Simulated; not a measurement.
# Relaxation around Sr on the Al site in AlBO₃

Sr on the Al site in AlBO₃, a crystal with space group R3̄c: charge state −1, in a supercell of 80 atoms. The atoms were relaxed with PBEsol.

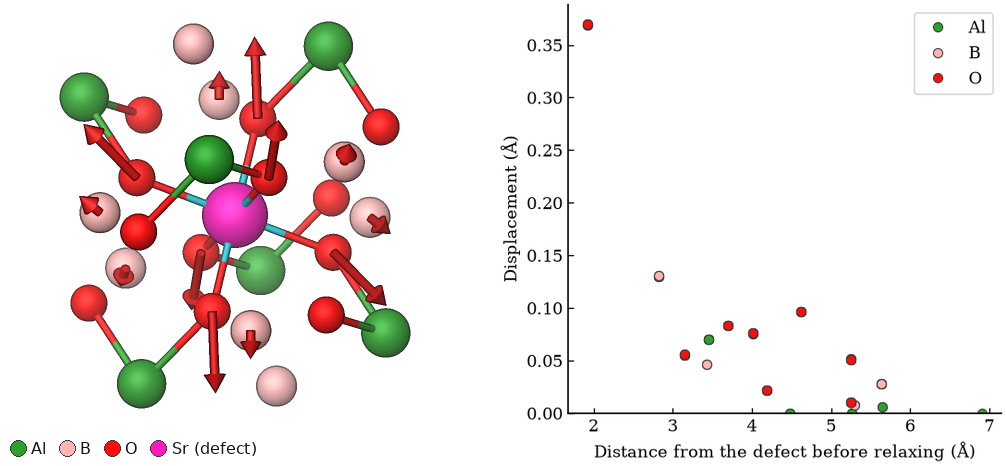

Left: the surroundings of the defect before relaxing, with arrows 4 times as long as the displacements. Right: how far each other atom moves.

The nearest neighbours of the Sr atom are six O. Their distance from it grows from 1.93 to 2.27 Å on average. The largest displacement of another atom is 0.37 Å; beyond 4.5 Å, half the shortest distance between a defect and its periodic image, no atom moves by more than 0.10 Å.

Run time: 44 s on 4 threads of Arm Neoverse V1, shared host (relaxation of atoms, PBEsol, SrAl15B16O48, 80 atoms, charge -1, k-mesh 1×1×1, cutoff 420 eV).
